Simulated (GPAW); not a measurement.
## Core-hole calculation of the Na K edge in Na on a Li site in LiC

Aim: near-edge spectra at the defect, next to it and farther off in Na on a Li site in LiC.

Main program and level: GPAW 26.7.0; X-ray absorption from dipole matrix elements to empty bands, plane-wave PAW LDA.

## 1. Starting point

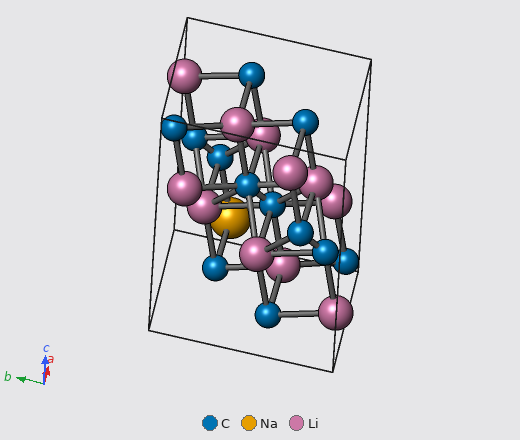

The starting structure, seen from a free direction (carbon blue, sodium orange, lithium pink).

The cell holds 24 atoms: 12 C, 1 Na and 11 Li. Cell: a = 6.575 Å, b = 6.575 Å, c = 7.271 Å, α = 93.7°, β = 86.3°, γ = 67.1°. It derives from LiC. Na on a Li site, neutral, in a 24-site supercell of LiC.

## 2. Relaxation

Bond lengths around the absorber set the edge shape, so the atoms are relaxed before any spectrum.

Contents of relax.py:

```python
import numpy as np
from ase import Atoms
from ase.parallel import parprint, paropen
from gpaw import GPAW, PW, FermiDirac, Mixer, MixerDif, setup_paths
from ase.optimize import BFGS

atoms = Atoms('C12NaLi11',
    cell=[[-5.478, 2.4156, 2.7172],
     [-5.478, -2.4156, -2.7172],
     [0, -4.8312, 5.4344]],
    scaled_positions=[[0.43655, 0.56345, 0.56345],
     [0.6014206, 0.7247728, 0.063593],
     [0.7698833, 0.8967833, 0.56345],
     [0.9390972, 0.0638239, 0.0646188],
     [0.1032167, 0.2301167, 0.56345],
     [0.2688459, 0.3927409, 0.0656399],
     [0.0641794, 0.9376427, 0.9362354],
     [0.2301167, 0.1032167, 0.43655],
     [0.3967833, 0.2698833, 0.93655],
     [0.56345, 0.43655, 0.43655],
     [0.7266747, 0.6075755, 0.9351614],
     [0.8967658, 0.7667201, 0.4360249],
     [0.9668157, 0.6989512, 0.1303239],
     [0.132, 0.868, 0.632],
     [0.2986667, 0.0346667, 0.132],
     [0.4653333, 0.2013333, 0.632],
     [0.632, 0.368, 0.132],
     [0.7986667, 0.5346667, 0.632],
     [0.3654262, 0.6304283, 0.86929],
     [0.5392082, 0.7971408, 0.3678081],
     [0.7014023, 0.9636789, 0.8718385],
     [0.8642422, 0.135464, 0.3684816],
     [0.0325379, 0.2971353, 0.8658426],
     [0.1995834, 0.4658996, 0.3704145]],
    pbc=True)
atoms.calc = GPAW(legacy_gpaw=True, mode=PW(450, force_complex_dtype=True), xc='LDA', setups={},
    kpts={'size': (3, 3, 2), 'gamma': True}, occupations=FermiDirac(0.08),
    charge=0, mixer=Mixer(0.1, 5, 50), maxiter=150,
    convergence={'density': 0.0001, 'eigenstates': 1e-6}, txt='relax.txt')
steps = []
opt = BFGS(atoms, logfile='-')
opt.attach(lambda: steps.append([atoms.get_potential_energy(), float(np.linalg.norm(atoms.get_forces(), axis=1).max())]))
done = opt.run(fmax=0.06, steps=35)
out = dict(done=bool(done), steps=steps, frac=atoms.get_scaled_positions().tolist())
import json
with paropen('out.json', 'w') as f:
    json.dump(out, f)
```

Run with:

```
$ OMP_NUM_THREADS=1 mpirun -n 4 gpaw python relax.py
```

Numbers of over 12 decimals in the logs are rounded to 6 here.

Log:

```text
Input parameters:
  convergence: {density: 0.0001,
                eigenstates: 1e-06}
  kpts: {gamma: True,
         size: (3, 3, 2)}
  maxiter: 150
  mixer: {backend: pulay,
          beta: 0.1,
          method: separate,
          nmaxold: 5,
          weight: 50}
  mode: {ecut: 450.000000,
         force_complex_dtype: True,
         name: pw}
  occupations: {fixmagmom: False,
                name: fermi-dirac,
[...]
Forces in eV/Ang:
[...]
22 Li   -0.00003   -0.01144    0.00710
 23 Li   -0.00246   -0.00632   -0.00936
Step     Time          Energy          fmax
BFGS:    0 21:22:12     -141.933723        4.081601
BFGS:    1 21:22:29     -141.792495        4.691598
BFGS:    2 21:22:44     -142.184096        1.107655
BFGS:    3 21:22:58     -142.231073        1.016484
[...]
BFGS:   14 21:25:18     -142.454561        0.089182
BFGS:   15 21:25:26     -142.454792        0.037452
[key lines of the parts left out:]
Converged after 5 iterations.
Dipole moment: (-3.422130, 1.369968, -2.670839) |e|*Ang
Free energy:   -142.454792
Fermi level: 1.73714
```

Elapsed: 3.7 min, on 4 MPI ranks of Arm Neoverse V1, shared host; peak memory 0.3 GiB.

In 15 steps the energy fell by 521 meV (energies extrapolated to zero smearing) and the largest force to 0.037 eV/Å. Atom 12 (C; the text counts from 1, the script from 0) is among those that moved most, by 0.22 Å.

## 3. Ground state of the crystal

The ground state comes first: it tells whether the system has a gap, which decides how the excited electron is treated.

Contents of scf.py:

```python
import numpy as np
from ase import Atoms
from ase.parallel import parprint, paropen
from gpaw import GPAW, PW, FermiDirac, Mixer, MixerDif, setup_paths
from gpaw.test import gen
setup_paths.insert(0, '.')
gen('Na', name='nch1s', xcname='LDA', corehole=(1, 0, 0), write_xml=True)
from gpaw.mpi import world
world.barrier()

atoms = Atoms('C12NaLi11',
    cell=[[-5.478, 2.4156, 2.7172],
     [-5.478, -2.4156, -2.7172],
     [0, -4.8312, 5.4344]],
    scaled_positions=[[0.4358749, 0.5646642, 0.5644764],
     [0.5871547, 0.7302418, 0.0588907],
     [0.7593402, 0.9072958, 0.5633475],
     [0.9354428, 0.0785679, 0.0593204],
     [0.1014347, 0.2298281, 0.564537],
     [0.2954089, 0.3702671, 0.0780852],
     [0.0624883, 0.9481863, 0.928771],
     [0.2307827, 0.0976039, 0.4362302],
     [0.39607, 0.2695967, 0.9263765],
     [0.5680136, 0.4359049, 0.435833],
     [0.7175991, 0.6029907, 0.9285305],
     [0.910384, 0.7557416, 0.4618682],
     [0.9637287, 0.7018084, 0.1308997],
     [0.1343706, 0.869293, 0.629854],
     [0.2946563, 0.0363237, 0.1322289],
     [0.4624147, 0.2040147, 0.6295106],
     [0.6289252, 0.3713697, 0.132331],
     [0.7967026, 0.5314718, 0.6295109],
     [0.36913, 0.6298519, 0.8634583],
     [0.5289513, 0.7967407, 0.3723232],
     [0.6982349, 0.9678294, 0.8650407],
     [0.8694173, 0.1374751, 0.372325],
     [0.0357839, 0.296438, 0.8635788],
     [0.2107169, 0.4549815, 0.3779518]],
    pbc=True)
atoms.calc = calc = GPAW(legacy_gpaw=True, mode=PW(450, force_complex_dtype=True), xc='LDA', setups={12: 'nch1s'},
    kpts={'size': (3, 3, 3), 'gamma': True}, occupations=FermiDirac(0.05),
    charge=0, mixer=Mixer(0.1, 5, 50), maxiter=150,
    convergence={'density': 0.0001, 'eigenstates': 1e-6}, txt='scf.txt')
energy = atoms.get_potential_energy() + calc.get_reference_energy()
ef = calc.get_fermi_level()
out = dict(energy=energy, fermi=ef, forces=atoms.get_forces().tolist())
parprint(f'all-electron energy {energy:.4f} eV, Fermi level {ef:.4f} eV')
ev = np.array([[calc.get_eigenvalues(k, s) for k in range(len(calc.get_ibz_k_points()))] for s in range(calc.get_number_of_spins())])
out['homo'], out['lumo'], out['counts'] = ev[ev < ef].max(), ev[ev > ef].min(), sorted(set((ev < ef).sum((0, 2)).tolist()))
out['filled'] = (ev[:, 0] < ef).sum(1).tolist()
import json
with paropen('out.json', 'w') as f:
    json.dump(out, f)
```

Run with:

```
$ OMP_NUM_THREADS=1 mpirun -n 4 gpaw python scf.py
```

Log:

```text
Input parameters:
  convergence: {density: 0.0001,
                eigenstates: 1e-06}
  kpts: {gamma: True,
         size: (3, 3, 3)}
  maxiter: 150
  mixer: {backend: pulay,
          beta: 0.1,
          method: separate,
          nmaxold: 5,
          weight: 50}
  mode: {ecut: 450.000000,
         force_complex_dtype: True,
         name: pw}
  occupations: {fixmagmom: False,
                name: fermi-dirac,
                width: 0.05}
  setups: {12: nch1s}

Initialize ...

[... PAW data sets ...]

Reference energy: -18820.035750  # eV

Spin-paired calculation

[... convergence settings ...]
Symmetries present (total): 1
  [... symmetry matrices ...]

27 k-points: 3 x 3 x 3 Monkhorst-Pack grid
14 k-points in the irreducible part of the Brillouin zone
       k-points in crystal coordinates                weights
   0:     0.00000000    0.00000000    0.00000000          1/27
   1:     0.00000000    0.00000000    0.33333333          2/27
   2:     0.00000000    0.33333333   -0.33333333          2/27
   3:     0.00000000    0.33333333    0.00000000          2/27
   4:     0.00000000    0.33333333    0.33333333          2/27
   5:     0.33333333   -0.33333333   -0.33333333          2/27
   6:     0.33333333   -0.33333333    0.00000000          2/27
   7:     0.33333333   -0.33333333    0.33333333          2/27
   8:     0.33333333    0.00000000   -0.33333333          2/27
   9:     0.33333333    0.00000000    0.00000000          2/27
          ...
  13:     0.33333333    0.33333333    0.33333333          2/27

Wave functions: Plane wave expansion
  Cutoff energy: 450.000 eV
  Number of coefficients (min, max): 6215, 6257
  Pulay-stress correction: 0.000000 eV/Ang^3 (de/decut=0.000000)
  Using FFTW library
  Wavefunction extrapolation:
    Improved wavefunction reuse through dual PAW basis

Occupation numbers: Fermi-Dirac:
  width: 0.0500  # eV

Eigensolver
   Davidson(niter=2)

Densities:
  Coarse grid: 35*35*36 grid
  Fine grid: 70*70*72 grid
  Total Charge: 0.000000

Density mixing:
  Method: separate
  Backend: pulay
  Linear mixing parameter: 0.1
  old densities: 5
  Width of damping distribution: 1.1
  Damping of long wavelength oscillations: 50

[... Hamiltonian set-up ...]
Number of atoms: 24
Number of atomic orbitals: 99
Number of bands in calculation: 44
Number of valence electrons: 66
Bands to converge: occupied

... initialized

Initializing position-dependent things.

Density initialized from atomic densities
Creating initial wave functions:
  44 bands from LCAO basis set

                    Li
             C Li     CLi
          C        C        C
        LiC Na   LiC Li   LiC Li

               Li      LiC
                CLi

Atomic positions and initial magnetic moments

Positions:
   0 C     -5.480953   -3.038202    2.717644    ( 0.0000,  0.0000,  0.0000)
   1 C     -7.216698   -0.630154   -0.068761    ( 0.0000,  0.0000,  0.0000)
   2 C     -9.129832   -3.079046    2.659431    ( 0.0000,  0.0000,  0.0000)
   3 C     -5.554751    1.783278    2.650671    ( 0.0000,  0.0000,  0.0000)
   4 C     -1.814658   -3.037538    2.719049    ( 0.0000,  0.0000,  0.0000)
   5 C     -3.646573   -0.558073    0.220942    ( 0.0000,  0.0000,  0.0000)
   6 C     -5.536475   -6.626571    2.640695    ( 0.0000,  0.0000,  0.0000)
[...]
21 Li    -5.515757   -0.030697    4.012196    ( 0.0000,  0.0000,  0.0000)
  22 Li    -1.819912   -4.801758    3.984783    ( 0.0000,  0.0000,  0.0000)
  23 Li    -3.646696   -2.416006    1.390225    ( 0.0000,  0.0000,  0.0000)

Unit cell:
           periodic     x           y           z      points  spacing
  1. axis:    yes   -5.478000    2.415600    2.717200    35     0.1723
  2. axis:    yes   -5.478000   -2.415600   -2.717200    35     0.1723
  3. axis:    yes    0.000000   -4.831200    5.434400    36     0.2006

  Lengths:   6.574708   6.574708   7.271396
  Angles:   93.713198  86.286802  67.143723

Effective grid spacing dv^(1/3) = 0.1868

iter:   1  -153.664335
iter:   2  -149.675507   -1.44  -0.76
iter:   3  -143.259045   -0.41  -0.83
iter:   4  -142.987382   -1.29  -1.22
iter:   5  -142.715723   -2.20  -1.22
iter:   6  -142.551163   -1.64  -1.57
iter:   7  -142.456039   -2.67  -1.79
iter:   8  -142.462498   -3.96  -2.40
iter:   9  -142.456498c  -3.57  -2.32
iter:  10  -142.456406c  -5.30  -3.20
iter:  11  -142.456358c  -5.73  -3.32
iter:  12  -142.456372c  -5.74  -3.49
iter:  13  -142.456337c  -6.07c -3.51
iter:  14  -142.456335c  -6.72c -3.88
iter:  15  -142.456335c  -7.55c -4.00c

Converged after 15 iterations.

Dipole moment: (-3.422164, 1.370489, -2.670975) |e|*Ang

Energy contributions relative to reference atoms: (reference = -18820.035750)

Kinetic:       +137.867138
Potential:     -137.809515
External:        +0.000000
XC:            -142.395613
Entropy (-ST):   -0.000000
Local:           -0.118346
SIC:             +0.000000
--------------------------
Free energy:   -142.456335
Extrapolated:  -142.456335

Showing only first 2 kpts
 Kpt  Band  Eigenvalues  Occupancy
  0    31     -0.12459    2.00000
  0    32     -0.07563    2.00000
  0    33      3.40747    0.00000
  0    34      4.31281    0.00000

  1    31     -0.27714    2.00000
  1    32     -0.16240    2.00000
  1    33      3.91286    0.00000
  1    34      4.15625    0.00000

Fermi level: 1.41813

Gap: 3.451 eV
Transition (v -> c):
  (s=0, k=12, n=32, [0.33, 0.33, 0.00]) -> (s=0, k=0, n=33, [0.00, 0.00, 0.00])
Direct/indirect transitions are different
Direct gap: 3.483 eV
Transition at: (s=0, k=0, n=32, [0.00, 0.00, 0.00])

Forces in eV/Ang:
  0 C    -0.01252   -0.03211    0.01344
  1 C    -0.00783   -0.00420    0.00107
  2 C     0.00526    0.00762   -0.02089
  3 C     0.00544    0.02024   -0.00223
  4 C     0.00980   -0.03220    0.01133
  5 C     0.00283    0.00352    0.00792
  6 C     0.00557   -0.01609   -0.00079
[...]
21 Li    0.00863    0.01328   -0.00748
 22 Li    0.00015   -0.01144    0.00721
 23 Li   -0.00249   -0.00612   -0.00962
Scalar-relativistic atomic LDA calculation for Na (Sodium, Z=11)
Core hole in 1s state (1s occupation: 2.0)
450 radial gridpoints.
|------------------------------------------------|
|------------------------------------------------|
[... the atom generator's iteration count ...]

Energy contributions:
-------------------------
Kinetic:     +161.500230
XC:           -13.538620
Potential:   -309.611169
-------------------------
Total:       -161.649559

state      eigenvalue         ekin         rmax
-----------------------------------------------
1s^2.0 :   -37.779015    55.931653        0.093
2s^2.0 :    -2.070044     6.803056        0.609
2p^6.0 :    -1.059325     5.944816        0.540
3s^1.0 :    -0.103607     0.361914        3.239
3p^0.0 :    -0.028429     0.162927        4.946
-----------------------------------------------
(units: Bohr and Hartree)

Generating PAW setup
Kinetic energy of the core from tauc = 125.663498
Cutoffs:
rc(s)=2.270
rc(p)=2.300
rc(d)=2.340
rc(vbar)=2.330
rc(comp)=2.230
rc(nct)=2.340

Kinetic energy of the core states: 125.469417
Charge: 0.0
Core electrons: 4.0
Valence electrons: 7.0
Pseudo-core charge: 0.145027
Shape function alpha=2.011
Pseudo-electron charge 1.893155
state    eigenvalue         norm
--------------------------------
3s(1) :    -0.103607     0.998378
*s    :     0.896393
2p(6) :    -1.059325     0.124958
3p(0) :    -0.028429     0.994890
*d    :     0.000000
--------------------------------

Diagonalizing with gridspacing h=0.050

state   all-electron     PAW
-------------------------------
3s:      -0.103607    -0.103618
2p:      -1.059325    -1.059594
*d:                    0.024976
*f:                    0.060628
-------------------------------
all-electron energy -18962.4921 eV, Fermi level 1.4181 eV
```

The job ended after 37 s (4 MPI ranks; peak memory 0.34 GiB; 2.5 min of CPU time).

The mesh shows a gap of 3.45 eV. The excited electron is kept all the same, which keeps the cell neutral.

## 4. Reference energy of the cell

The photon energy needs a difference of total energies, so the cell and mesh of the coming hole run are first run without a hole.

scf.py: that of step 3 with these lines changed.

```diff
@@ -40,3 +40,3 @@
 atoms.calc = calc = GPAW(legacy_gpaw=True, mode=PW(450, force_complex_dtype=True), xc='LDA', setups={12: 'nch1s'},
-    kpts={'size': (3, 3, 3), 'gamma': True}, occupations=FermiDirac(0.05),
+    kpts={'size': (2, 2, 2), 'gamma': True}, occupations=FermiDirac(0.02),
     charge=0, mixer=Mixer(0.1, 5, 50), maxiter=150,
```

Log:

```text
Input parameters:
  convergence: {density: 0.0001,
                eigenstates: 1e-06}
  kpts: {gamma: True,
         size: (2, 2, 2)}
  maxiter: 150
  mixer: {backend: pulay,
          beta: 0.1,
          method: separate,
          nmaxold: 5,
          weight: 50}
  mode: {ecut: 450.000000,
         force_complex_dtype: True,
         name: pw}
  occupations: {fixmagmom: False,
                name: fermi-dirac,
[...]
3s(1) :    -0.103607     0.998378
*s    :     0.896393
2p(6) :    -1.059325     0.124958
3p(0) :    -0.028429     0.994890
*d    :     0.000000
--------------------------------

Diagonalizing with gridspacing h=0.050

state   all-electron     PAW
-------------------------------
3s:      -0.103607    -0.103618
2p:      -1.059325    -1.059594
*d:                    0.024976
*f:                    0.060628
-------------------------------
all-electron energy -18962.4906 eV, Fermi level 0.8613 eV
[key lines of the parts left out:]
Converged after 16 iterations.
Dipole moment: (-3.422005, 1.370135, -2.670823) |e|*Ang
Free energy:   -142.454886
Fermi level: 0.86134
```

Wall time 23 s (4 MPI ranks); peak memory 0.33 GiB; 92 s of CPU time.

Reference energy: -18962.491 eV with the cores included.

(Continued in part 2 of 3.)

[Banner, clock and machine lines of the logs are left out without a mark of their own.]

[Logs are printed without paths, hosts, clocks, repeated set-up lines and the standing remarks that a program may print on its own settings, such as how far it seeks lower states.]

[Hosts, paths, dates, database ids (printed as entryN), source tags and the programs' standing remarks are cut or masked in the printed files.]

[Lists of maxima count a maximum above −3 eV only where it reaches 4 % of the highest in the window and stands out from its surroundings by 2 % of it (1.5 % where it reaches 55 %); shoulders and weaker maxima are passed over, and of the rest the first, up to two pre-edge ones and the few strongest are named.]
